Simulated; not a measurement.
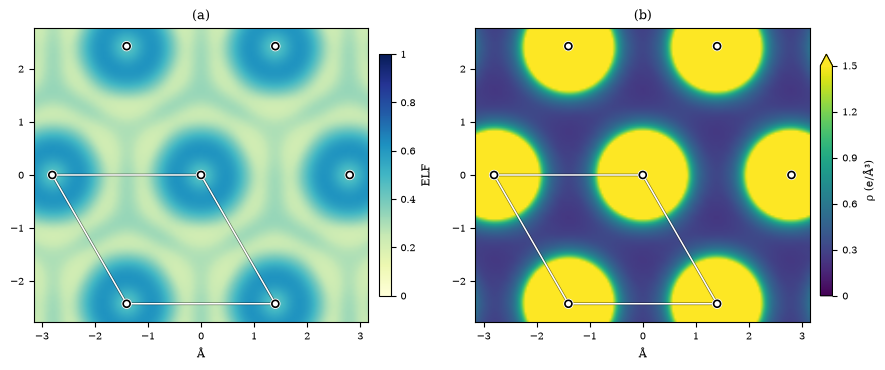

Ru. (a) ELF; (b) valence pseudo-density on the (001) plane of the conventional cell. Circles mark the nuclei in the plane (Ru).

Space group P6₃/mmc; computed pressure about −41 GPa in this cell; computed without spin polarisation; PAW files of the earlier set (soft_1).

Level of theory: DFT PBEsol, scalar-relativistic, plane waves, PAW.

Core electrons are frozen (PAW), and the valence fields are smoothed inside the atomic spheres.

The calculation's input:

```
crystal:
  lattice:
    - [2.8027, 0.0, 0.0]
    - [-1.40135, 2.4272093992, 0.0]
    - [0.0, 0.0, 4.7627]
  atoms:
    - { symbol: Ru, position: [0.3333333333, 0.6666666667, 0.25] }
    - { symbol: Ru, position: [0.6666666667, 0.3333333333, 0.75] }
basis:
  ecutwfc: 420
kpoints:
  mp_grid: { grid: [18, 18, 10] }
hamiltonian:
  xc: pbesol
  pseudopotentials: { kind: paw, paw: { folder: soft_1 } }
scf:
  occupations: { method: gaussian, width: 0.15 }
output:
  forces: true
  stress: true
  eigenvalues: true
  write_density: true
  write_potential: true
  elf: true
  volumetric_format: npy
```

Launched as:

```sh
dft run input.yaml --threads 1 --pin off --max-ram 2048MiB --backend cpu --events-out ev --progress --plain --runs-dir out
```

Below, planes, directions and counts refer to the conventional cell (a = 2.80 Å, b = 2.80 Å, c = 4.76 Å, α = 90.00°, β = 90.00°, γ = 120.00°).

Describe what can be read from this map.

The section cuts through Ru sites. Ru–Ru (2.80 Å): the density is about 0.32 e/Å³ at the midpoint; the ELF is about 0.30 at the midpoint: no localised pair shows between them. Between the atoms the lowest density in this plane is 0.24 e/Å³. The features right at Ru lie inside the PAW spheres, where the map follows smoothed inner orbitals and isn't to be read closely.

Does the calculation make it a metal, or give it a gap?

It is gapless in this calculation (a metal or semimetal).

Run time: the PBEsol single point behind this (2 atoms in its input) took 2.8 s of wall time on one thread of AMD EPYC 9R45 (Zen 5), with a peak memory of 0.45 GiB. The host was shared with other jobs. The program was a development build.
